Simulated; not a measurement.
# How the atoms of PbF₂ vibrate

Fluorocronite (PbF₂, space group Fm3̄m, No. 225); a = 6.099 Å. The arrows show how the atoms move in two of the vibrations at the zone centre; half a period later all arrows turn round. Modes computed with RPBE by linear response (a plane-wave cutoff of 420 eV and 6 × 6 × 6 k-points), at the computed lattice constants.

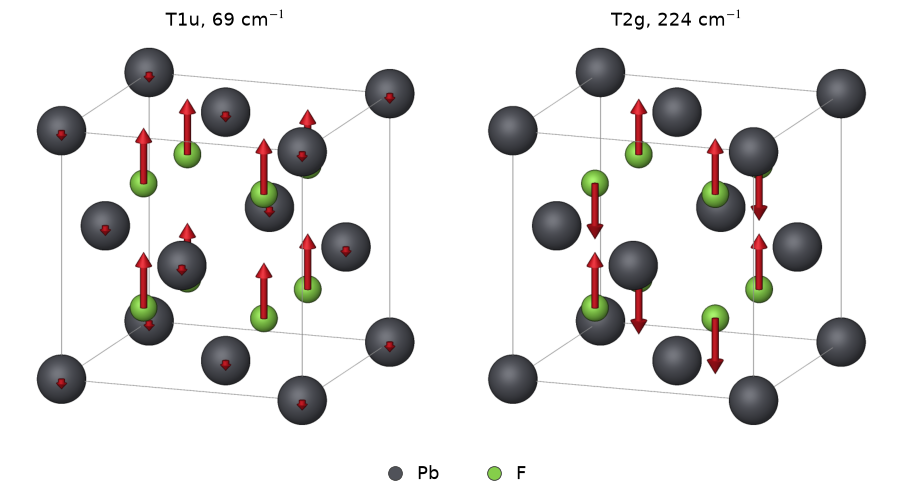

The T1u mode at 69 cm⁻¹ is threefold, so the motion can also point elsewhere; in it F has 85 % of the kinetic energy. It absorbs infrared light. The T2g mode at 224 cm⁻¹ is threefold, so the motion can also point elsewhere; in it only F atoms move. It absorbs no infrared light. For polar vibrations these are the transverse frequencies; the longitudinal partner, which the crystal's own electric field lifts, lies higher.

The run (DFPT phonons, RPBE, PbF2, 3 atoms, k-mesh 6×6×6, cutoff 420 eV) took 6.7 s on 4 threads of Arm Neoverse V1, shared host.
